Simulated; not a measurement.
# A ladder of settings on generalised stacking fault on (110) of BePd (80 atoms)

Aim: see how far forces, energy and pressure of generalised stacking fault on (110) of BePd (80 atoms) move when the settings change, and what each change costs. A setting counts as converged where the r.m.s. difference of forces stays under 1 % of the r.m.s. force.

Method: Kohn-Sham DFT, PBE, PAW (set soft_2), plane waves.

**1. Set-up**

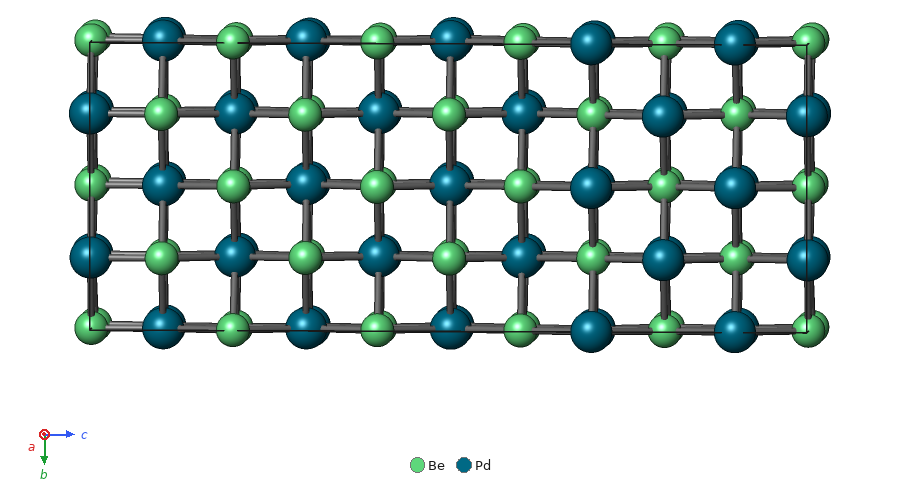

The starting structure, seen from the side, with the c axis across the page (beryllium green, palladium blue). Some periodic images of atoms are drawn too.

The cell holds 80 atoms: 40 Be and 40 Pd. Its edges and angles: a = 5.626 Å, b = 7.956 Å, c = 20.002 Å, α = 90.0°, β = 83.9°, γ = 90.0°. It derives from BePd (CsCl-type). CsCl-type BePd (a = 2.813 Å), cell with z along [110], 2 x 2 x 5 periods; the third cell vector is tilted by 0.750 of [001] and lengthened by 0 Å, so the cell holds one fault; displaced by a Gaussian of 0.01 Å.

Before any run, some limits are plain. The cell is under 6 Å thick along one periodic direction, so every atom has periodic images of itself close by, which move with it. The host structure and its lattice constant were typed by rule, without a check against the phase diagram.

**2. Plane-wave single point**

The first run fixes the reference, at a cutoff of 420 eV.

Contents of input.yaml:

```yaml
crystal:
  lattice:
    - [5.626, 0.0, 0.0]
    - [0.0, 7.95637, 0.0]
    - [2.10975, 0.0, 19.89091]
  atoms:
    - { symbol: Be, position: [0.62732, 0.00027, 0.99902] }
    - { symbol: Pd, position: [0.21312, 0.99952, 0.09869] }
    - { symbol: Be, position: [0.12374, 0.99772, 0.00056] }
    - { symbol: Pd, position: [0.71196, 0.99882, 0.0999] }
    - { symbol: Be, position: [0.62249, 0.50274, 0.99906] }
    - { symbol: Pd, position: [0.21198, 0.5016, 0.099] }
    - { symbol: Be, position: [0.12666, 0.4996, 0.99955] }
    - { symbol: Pd, position: [0.71254, 0.50184, 0.09976] }
    - { symbol: Be, position: [0.95846, 0.24887, 0.09917] }
    - { symbol: Pd, position: [0.17332, 0.24839, 0.19966] }
    - { symbol: Be, position: [0.46051, 0.24766, 0.10009] }
    - { symbol: Pd, position: [0.67455, 0.25202, 0.19958] }
    - { symbol: Be, position: [0.92583, 0.99955, 0.19892] }
    - { symbol: Pd, position: [0.13625, 0.00195, 0.29996] }
    - { symbol: Be, position: [0.42299, 0.99874, 0.19967] }
    - { symbol: Pd, position: [0.63737, 0.99863, 0.29885] }
    - { symbol: Be, position: [0.96287, 0.75026, 0.09987] }
    - { symbol: Pd, position: [0.17577, 0.74929, 0.19993] }
    - { symbol: Be, position: [0.46228, 0.74924, 0.0994] }
    - { symbol: Pd, position: [0.67505, 0.74921, 0.19987] }
    - { symbol: Be, position: [0.9261, 0.49986, 0.19955] }
    - { symbol: Pd, position: [0.13508, 0.50009, 0.29973] }
    - { symbol: Be, position: [0.4263, 0.4995, 0.19923] }
    - { symbol: Pd, position: [0.63542, 0.49756, 0.2991] }
    - { symbol: Be, position: [0.88789, 0.2509, 0.29945] }
    - { symbol: Pd, position: [0.10047, 0.25171, 0.39936] }
    - { symbol: Be, position: [0.38733, 0.24974, 0.30036] }
    - { symbol: Pd, position: [0.60204, 0.25026, 0.3997] }
    - { symbol: Be, position: [0.85067, 0.99953, 0.39973] }
    - { symbol: Pd, position: [0.0633, 0.99969, 0.49944] }
    - { symbol: Be, position: [0.35139, 0.9998, 0.40005] }
    - { symbol: Pd, position: [0.56076, 0.99948, 0.49976] }
    - { symbol: Be, position: [0.88625, 0.74866, 0.29972] }
    - { symbol: Pd, position: [0.10321, 0.75219, 0.39898] }
    - { symbol: Be, position: [0.39131, 0.75156, 0.29976] }
    - { symbol: Pd, position: [0.60253, 0.74824, 0.39979] }
    - { symbol: Be, position: [0.84984, 0.50156, 0.39921] }
    - { symbol: Pd, position: [0.0615, 0.49955, 0.49931] }
    - { symbol: Be, position: [0.35269, 0.49991, 0.3998] }
    - { symbol: Pd, position: [0.56143, 0.50109, 0.49894] }
    - { symbol: Be, position: [0.81359, 0.24976, 0.49933] }
    - { symbol: Pd, position: [0.02466, 0.24995, 0.59953] }
    - { symbol: Be, position: [0.30871, 0.24911, 0.50015] }
    - { symbol: Pd, position: [0.52489, 0.25142, 0.59941] }
    - { symbol: Be, position: [0.77574, 0.00021, 0.59872] }
    - { symbol: Pd, position: [0.98774, 0.99969, 0.69931] }
    - { symbol: Be, position: [0.27488, 0.00073, 0.59911] }
    - { symbol: Pd, position: [0.48743, 0.00035, 0.70007] }
    - { symbol: Be, position: [0.81335, 0.75073, 0.49963] }
    - { symbol: Pd, position: [0.02545, 0.7509, 0.59949] }
    - { symbol: Be, position: [0.31315, 0.74847, 0.50024] }
    - { symbol: Pd, position: [0.52391, 0.75183, 0.59888] }
    - { symbol: Be, position: [0.77358, 0.49939, 0.59911] }
    - { symbol: Pd, position: [0.98822, 0.49957, 0.69905] }
    - { symbol: Be, position: [0.27381, 0.50152, 0.59953] }
    - { symbol: Pd, position: [0.48953, 0.50098, 0.69956] }
    - { symbol: Be, position: [0.73864, 0.25053, 0.70023] }
    - { symbol: Pd, position: [0.95042, 0.25085, 0.7988] }
    - { symbol: Be, position: [0.23757, 0.25239, 0.69968] }
    - { symbol: Pd, position: [0.45151, 0.24951, 0.80003] }
    - { symbol: Be, position: [0.69924, 0.00168, 0.79928] }
    - { symbol: Pd, position: [0.91382, 0.00013, 0.89897] }
    - { symbol: Be, position: [0.19759, 0.99838, 0.79997] }
    - { symbol: Pd, position: [0.40853, 0.99848, 0.89981] }
    - { symbol: Be, position: [0.73899, 0.7493, 0.6999] }
    - { symbol: Pd, position: [0.95046, 0.75012, 0.79935] }
    - { symbol: Be, position: [0.23861, 0.74919, 0.69851] }
    - { symbol: Pd, position: [0.44994, 0.7481, 0.79856] }
    - { symbol: Be, position: [0.70235, 0.49942, 0.79875] }
    - { symbol: Pd, position: [0.91441, 0.49958, 0.89919] }
    - { symbol: Be, position: [0.19741, 0.49778, 0.79971] }
    - { symbol: Pd, position: [0.41118, 0.50029, 0.89926] }
    - { symbol: Be, position: [0.66074, 0.24973, 0.89988] }
    - { symbol: Pd, position: [0.87398, 0.2494, 0.99905] }
    - { symbol: Be, position: [0.16314, 0.24971, 0.89931] }
    - { symbol: Pd, position: [0.37618, 0.24969, 0.99952] }
    - { symbol: Be, position: [0.66355, 0.75024, 0.89841] }
    - { symbol: Pd, position: [0.8759, 0.75022, 0.0001] }
    - { symbol: Be, position: [0.16627, 0.75146, 0.89852] }
    - { symbol: Pd, position: [0.37408, 0.74853, 0.99856] }
kpoints:
  mp_grid: { grid: [4, 3, 1] }
hamiltonian:
  xc: pbe
scf:
  occupations: { method: methfessel_paxton, width: 0.15 }
output:
  forces: true
  stress: true
  populations: intrinsic
  dos:
    method: { smearing: { sigma: 0.1 } }
    de: 0.1
    projected: { site_lists: { Be: [Be], Pd: [Pd] } }
  eigenvalues: true
  write_density: true
  write_potential: true
  volumetric_format: npy
  elf: true
```

The run is started by

```
> dft run input.yaml --threads 4 --pin off --max-ram 8192MiB --backend cpu --events-out ev --progress --plain --runs-dir out
```

Numbers of over 12 decimals in the logs are rounded to 6 here.

The program printed:

```text
Engine: dft, x86_64-unknown-linux-gnu
Pseudopotentials: kind: paw
Pseudopotential: Be, paw, valence charge 2, recommended cutoff 420 eV (normal), Be.paw
Pseudopotential: Pd, paw, valence charge 18, recommended cutoff 420 eV (normal), Pd.paw
[... 5 lines on functional and potentials left out ...]
Crystal: 80 atoms, lattice volume = 890.368 Å³
Basis set: ecut = 420 eV, 17373 PW (Γ), exchange–correlation on 80×108×270 points (8 copies of the dense FFT grid, shifted against one another)
Bands: 480, of which v1, the nominal top of the filled ones, is band 400 counted from 1 (399 counted from 0)
Symmetry: 1 space group operations
Space group: P1 (ITA 1), of the structure as read, at distance tolerance 9.6e-5 Å
k-points: 7 of 12 (time reversal used)
[... 5 lines on functional and potentials left out ...]
Initial density: superposition of atomic densities (neutral atoms: chi_scale 0, normalization atom), corrected by the library's trained network
Initial wavefunctions: pseudopotential atomic-orbital guess
Functional: x = pbe(κ = 0.804, μ = 0.219515), c = pbe(β = 0.066725)
SCF iter   1: F=—  HF=-282668.277108 eV  |F-HF|=—  |Δ(HF+E_count)|=         —  Δρ=2.92e-3  dr2=1.04e-1  ethr=1.77e-3  ⟨swp⟩=5.0  Hψ=12082  notcnv=0  defer=146
preconditioner: auto → Kerker (q_TF=auto, 2.680 Å⁻¹)  [metal: Δε(μ)=0.005 eV  Ē_g=8.071 eV  σ=0.150 eV  W_gap=0.03  n_scr=292 (ndim 8)  ℏωp=27.3 eV  f_vac=0.000  D(μ)=37.67/eV (n_scr^D=330)]
SCF iter   2: F=—  HF=-282668.274971 eV  |F-HF|=—  |Δ(HF+E_count)|=   2.14e-3  S|Δr|=    0.00e0  Δρ=1.53e-3  dr2=4.06e-2  ethr=1.30e-5  ⟨swp⟩=1.6  Hψ=4357  notcnv=0  defer=146
SCF iter   3: F=—  HF=-282668.272521 eV  |F-HF|=—  |Δ(HF+E_count)|=   2.45e-3  S|Δr|=    0.00e0  Δρ=2.80e-4  dr2=3.55e-3  ethr=5.07e-6  ⟨swp⟩=2.0  Hψ=4095  notcnv=0  defer=146
SCF iter   4: F=—  HF=-282668.272283 eV  |F-HF|=—  |Δ(HF+E_count)|=   2.38e-4  S|Δr|=    0.00e0  Δρ=1.03e-4  dr2=5.91e-4  ethr=4.43e-7  ⟨swp⟩=2.0  Hψ=3008  notcnv=0  defer=146
SCF iter   5: F=—  HF=-282668.272235 eV  |F-HF|=—  |Δ(HF+E_count)|=   4.87e-5  S|Δr|=    0.00e0  Δρ=3.76e-5  dr2=7.86e-5  ethr=7.39e-8  ⟨swp⟩=2.0  Hψ=3097  notcnv=0  defer=146
SCF iter   6: F=—  HF=-282668.272640 eV  |F-HF|=—  |Δ(HF+E_count)|=   4.05e-4  S|Δr|=    0.00e0  Δρ=1.37e-5  dr2=9.11e-6  ethr=9.82e-9  ⟨swp⟩=2.0  Hψ=3700  notcnv=0  defer=146
SCF iter   7: F=—  HF=-282668.272639 eV  |F-HF|=—  |Δ(HF+E_count)|=   5.75e-7  S|Δr|=    0.00e0  Δρ=3.94e-6  dr2=8.50e-7  ethr=1.14e-9  ⟨swp⟩=2.0  Hψ=3047  notcnv=0  defer=146
SCF iter   8: F=—  HF=-282668.272639 eV  |F-HF|=—  |Δ(HF+E_count)|=   3.09e-8  S|Δr|=    0.00e0  Δρ=2.01e-6  dr2=1.32e-7  ethr=1.06e-10  ⟨swp⟩=2.1  Hψ=4054  notcnv=0  defer=146
SCF iter   9: F=-282668.272639 eV  HF=-282668.272639 eV  |F-HF|=2.03e-8  |Δ(HF+E_count)|=   6.98e-9  S|Δr|=    0.00e0  Δρ=5.30e-7  dr2=2.09e-8  ethr=1.25e-11  ⟨swp⟩=13.6  Hψ=22931  notcnv=0
SCF 1 converged in 9 iterations: F = -282668.272639 eV  dr2 = 2.09e-8
  greatest PAW one-centre occupation: 0.999 electrons in one spin orbital (limit 2), on the Pd atom at site 1 (counted from 0), in its partial waves of l = 0
SCF converged after 9 iterations
Stability not checked: this state was not tested for a lower state beside it, because cold or Methfessel-Paxton smearing, or corrected tetrahedra, fill the levels in a way that the test cannot read (fill_not_monotonic; see scf.lower_state_search)
Free energy (F): -282668.272639 eV
Harris-Foulkes:  -282668.272639 eV  (|F-HF|=2.03e-8)
Internal energy: -282668.231018 eV  (E = F + TS)
E sigma→0 (E₀):  -282668.262234 eV
Entropy (-TS):   -0.041621 eV (-0.520 meV/atom)
Fermi energy:    16.927752 eV
Step filling:    the computed levels leave a gap of 0.0062 eV = 0.0 smearing widths at the electron count; against every level under it full and every level over it empty, smearing changes F+E_penalty+E_count by -31.517 meV and its σ→0 estimate by -21.112 meV
--- Per-component energies (eV) ---
  E_band       = -7600.015999
  E_kinetic    = 21381.104280
  E_local      = -88188.295647  (includes V_loc(G=0)·N_el)
  E_nonlocal   = 8797.720931
  E_hartree    = 36487.718632
  E_xc         = -7579.159393
  E_vxc        = -9355.663524  (∫ρ·V_xc dr)
  E_paw        = -152370.391329  (= ΣΔE_a)
  E_vpaw       = -13210.334136  (= ΣTr[D̂ρ^β])
  E_aug_tail   = 0.008998  (compensation charges beyond the density's cutoff)
  E_ewald      = -101196.937490
  E_smearing   = -0.041621  (= −TS)
  E_closure    = 0.000000  (closes the sum)
  Σ components = -282668.272639   (vs F -282668.272639, Δ=0.00e0)
--- Forces (eV/Å), atoms counted from 1 ---
  atom   1  Be    -0.63058221    -0.04368849    -1.14685563
  atom   2  Pd     0.60491625    -0.02791773     0.92676067
  atom   3  Be    -0.71489558     0.10479889    -1.48361557
  atom   4  Pd     0.49242914     0.05130283     0.57595890
  atom   5  Be    -0.52124889    -0.11504042    -1.08282107
  atom   6  Pd     0.59941643    -0.15859916     0.81407969
  atom   7  Be    -0.68036094    -0.04278882    -1.32406687
  atom   8  Pd     0.47063219    -0.17178487     0.45413255
  atom   9  Be     0.67636423     0.05103877     1.26941750
  atom  10  Pd     0.05769749     0.11235447    -0.03620502
  atom  11  Be     0.63120798     0.10550839     1.16012107
  atom  12  Pd    -0.06341472    -0.19539632    -0.00558559
  atom  13  Be     0.09539532    -0.00275407     0.07226567
  atom  14  Pd     0.04033048    -0.10578213    -0.03908595
[...]
atom  79  Be    -0.22857417    -0.07897653     0.01080914
  atom  80  Pd    -0.36295104     0.10222535    -0.46086504
  max |Σ_I F_I| component: 7.20e-6 eV/Å
--- Stress (GPa, compression-positive) ---
        4.426274       0.004816       1.783119
        0.004816       2.590092       0.016011
        1.783119       0.016011       5.594120
  P = ⅓ Tr σ = 4.2035 GPa (42.035 kbar)
--- Band table (eV; the first three rows and the last of 7) ---
  k-point 0: bands = ["-68.5264", "-68.5146", "-68.5086", "-68.5085", [... 464 levels ...], "23.0587", "23.1042", "23.1107", "23.2689", "23.2834", "23.4131", "23.5728", "23.5819", "23.6296", "23.6582", "23.7519", "23.7767"]
[...]
--- intrinsic populations: 80 sites ---
  site symbol       q [e]
     0     Be      1.0983
     1     Pd     18.9263
     2     Be      1.0888
[...]
79     Pd     18.9121
  spilling = 0.000417 (of n_electrons = 800.000000)
```

The job ended after 2.7 min (4 threads of Intel Xeon Platinum 8259CL at 2.50GHz (Skylake/Cascade Lake), shared host; peak memory 4.9 GiB).

The program notes that it cut back its work space to fit the memory limit.

The run gave:

| Property | Result |
| --- | --- |
| free energy | -282668.2726 eV |
| free energy per atom | -3533.3534 eV/atom |
| SCF cycles | 9 |
| pressure | 4.203 GPa |
| r.m.s. force component | 0.3073 eV/Å |
| longest force | 1.65 eV/Å |
| Fermi energy | 16.93 eV |
| levels partly filled by over 2 per cent | 32 |
| spilling of the projection | 0.000417 |

The r.m.s. force component of 0.31 eV/Å and the pressure of 4.2 GPa set the scale for the differences below.

**3. Support functions low**

The cell is solved in localised support functions. The level low gives here a grid of 30×48×96 points and a radius of 3.51 Å.

This step: Kohn-Sham DFT, PBE, PAW (set soft_2), localised support functions (low).

input.yaml, the sections that differ from step 2:

```yaml
scf:
  occupations: { method: methfessel_paxton, width: 0.15 }
  eigensolver: { kind: { support_functions: { accuracy: low } } }
  mixing: { beta: 0.4 }
  max_iter: 150
output:
  forces: true
  stress: true
# crystal, kpoints, hamiltonian: as in step 2
```

The program printed:

```text
Warning: scf.eigensolver.kind.support_functions: disabling space-group detection — the functions' gradient is summed over unrotated k-points, so no spatial operation reduces the k-mesh or symmetrises the density; time reversal is kept, so that k and −k are solved as one point where they differ and the mesh holds both, and exact exchange and, on two spinor components, a DFT+U term hold to it where the run has them: [...]
settings of this run that can trade accuracy for cost: scf.eigensolver.kind.support_functions; scf.eigensolver.kind.support_functions.accuracy: low [...]
[...]
Crystal: 80 atoms, lattice volume = 890.368 Å³
Basis set: ecut = 420 eV, 17373 PW (Γ), exchange–correlation on 80×120×270 points (8 copies of the dense FFT grid, shifted against one another)
Bands: 480, of which v1, the nominal top of the filled ones, is band 400 counted from 1 (399 counted from 0)
Symmetry: 1 space group operations
k-points: 7 of 12 (time reversal used)
[...]
Eigensolver: Support functions (low, 30×48×96 points, laid for a spacing of at most 0.220337 Å, radius 3.505202 Å, 1 species' potentials softened for the grid, 2 wholly corrected for its errors in the mean over positions, 2 with the egg-box correction, energy correction by stochastic trace)
[...]
SCF iter   1: F=—  HF=-282756.767647 eV  |F-HF|=—  |Δ(HF+E_count)|=         —  Δρ=2.21e-1  dr2=5.74e2  ethr=1.00e-1
[...]
SCF iter  13: F=—  HF=-282668.275097 eV  |F-HF|=—  |Δ(HF+E_count)|=   1.14e-2  S|Δr|=    0.00e0  Δρ=7.34e-6  dr2=3.68e-7  ethr=2.16e-10  κ⁻¹=2.1e-6(r=7)
SCF iter  14: F=-282668.284573 eV  HF=-282668.284573 eV  |F-HF|=1.49e-7  |Δ(HF+E_count)|=   9.48e-3  S|Δr|=    0.00e0  Δρ=5.61e-6  dr2=2.77e-7  ethr=4.60e-11
SCF 1 converged in 14 iterations: F = -282668.400947 eV  dr2 = 2.77e-7
[...]
SCF converged after 14 iterations
[...]
Free energy (F): -282668.400947 eV
[...]
Internal energy: -282668.359422 eV  (E = F + TS)
E sigma→0 (E₀):  -282668.390566 eV
Entropy (-TS):   -0.041524 eV (-0.519 meV/atom)
Fermi energy:    16.927273 eV
[...]
Σ components = -282668.400947   (vs F -282668.400947, Δ=0.00e0)
--- Forces (eV/Å), atoms counted from 1 ---
  atom   1  Be    -0.63026928    -0.04363967    -1.14624674
  atom   2  Pd     0.60502719    -0.02898459     0.92810547
  atom   3  Be    -0.71407118     0.10463047    -1.48351139
  atom   4  Pd     0.49437617     0.05067673     0.57590188
[...]
atom  80  Pd    -0.36358332     0.10140865    -0.46029063
  max |Σ_I F_I| component: 1.84e-2 eV/Å
--- Stress (GPa, compression-positive) ---
        4.451172       0.004814       1.781487
        0.004814       2.618827       0.016625
        1.781487       0.016625       5.608946
  P = ⅓ Tr σ = 4.2263 GPa (42.263 kbar)
--- Band table (eV; the first three rows and the last of 7) ---
[...]
guard bands above this table: 63 of the run's 480 bands (output.publish_guard_bands: true publishes all)
[...]
```

Elapsed: 3.8 min, on 4 threads; peak memory 2.9 GiB.

The program notes that the band table was not solved further than the SCF left it and it switched symmetry off.

Keys that differ from the reference: support_functions.accuracy = "low", scf.max_iter = 150 and scf.mixing.beta = 0.4.

Forces differ from the reference by 0.62 meV/Å r.m.s., 0.20 % of their size, well within a tolerance of 1 %; the energy by -1.6 meV/atom and the pressure by +0.023 GPa.

**4. Functional RPBE**

This functional strengthens the gradient correction of exchange, which tends to weaken binding against PBE.

This step: Kohn-Sham DFT, RPBE, PAW (set soft_2), plane waves.

input.yaml, the sections that differ from step 3:

```yaml
hamiltonian:
  xc: rpbe
scf:
  occupations: { method: methfessel_paxton, width: 0.15 }
output:
  forces: true
  stress: true
  populations: intrinsic
  dos:
    method: { smearing: { sigma: 0.15 } }
    de: 0.1
    projected: { site_lists: { Be: [Be], Pd: [Pd] } }
  eigenvalues: true
# crystal, kpoints: as in step 3
```

The program printed:

```text
[...]
Crystal: 80 atoms, lattice volume = 890.368 Å³
Basis set: ecut = 420 eV, 17373 PW (Γ), exchange–correlation on 80×108×270 points (8 copies of the dense FFT grid, shifted against one another)
Bands: 480, of which v1, the nominal top of the filled ones, is band 400 counted from 1 (399 counted from 0)
Symmetry: 1 space group operations
[...]
k-points: 7 of 12 (time reversal used)
[...]
SCF iter   1: F=—  HF=-283012.170723 eV  |F-HF|=—  |Δ(HF+E_count)|=         —  Δρ=4.50e-3  dr2=1.77e-1  ethr=1.77e-3  ⟨swp⟩=5.0  Hψ=12082  notcnv=0  defer=136
[...]
SCF iter   7: F=—  HF=-283012.158099 eV  |F-HF|=—  |Δ(HF+E_count)|=   6.81e-7  S|Δr|=    0.00e0  Δρ=5.03e-6  dr2=1.23e-6  ethr=1.21e-9  ⟨swp⟩=2.0  Hψ=3164  notcnv=0  defer=138
SCF iter   8: F=-283012.158099 eV  HF=-283012.158099 eV  |F-HF|=8.85e-8  |Δ(HF+E_count)|=   4.91e-8  S|Δr|=    0.00e0  Δρ=1.15e-6  dr2=9.27e-8  ethr=1.25e-11  ⟨swp⟩=9.6  Hψ=15663  notcnv=0
SCF 1 converged in 8 iterations: F = -283012.158099 eV  dr2 = 9.27e-8
[...]
SCF converged after 8 iterations
[...]
Free energy (F): -283012.158099 eV
[...]
Internal energy: -283012.117134 eV  (E = F + TS)
E sigma→0 (E₀):  -283012.147857 eV
Entropy (-TS):   -0.040965 eV (-0.512 meV/atom)
Fermi energy:    17.033120 eV
[...]
Σ components = -283012.158099   (vs F -283012.158099, Δ=0.00e0)
--- Forces (eV/Å), atoms counted from 1 ---
  atom   1  Be    -0.65318678    -0.04569044    -1.16820220
  atom   2  Pd     0.61297160    -0.02886762     0.94074632
  atom   3  Be    -0.73839221     0.10804827    -1.51170070
  atom   4  Pd     0.49798059     0.05242816     0.58321987
[...]
atom  80  Pd    -0.36529909     0.10667999    -0.46498194
  max |Σ_I F_I| component: 3.67e-5 eV/Å
--- Stress (GPa, compression-positive) ---
        8.243749       0.004988       1.827915
        0.004988       6.393481       0.016213
        1.827915       0.016213       9.466269
  P = ⅓ Tr σ = 8.0345 GPa (80.345 kbar)
--- Band table (eV; the first three rows and the last of 7) ---
[...]
--- intrinsic populations: 80 sites ---
  site symbol       q [e]
     0     Be      1.1006
     1     Pd     18.9239
     2     Be      1.0910
[...]
79     Pd     18.9098
  spilling = 0.000417 (of n_electrons = 800.000000)
```

Wall time 2.4 min (4 threads); peak memory 4.9 GiB; 9.2 min of CPU time.

Forces differ from the reference by 6.7 meV/Å r.m.s., 2.2 % of their size; the pressure by +3.8 GPa.

[end of part 1 of 3]

[Logs are printed without paths, hosts, clocks, repeated set-up lines and the standing remarks that a program may print on its own settings, such as how far it seeks lower states.]

[Hosts, paths, dates, database ids (printed as entryN), source tags and the programs' standing remarks are cut or masked in the printed files.]
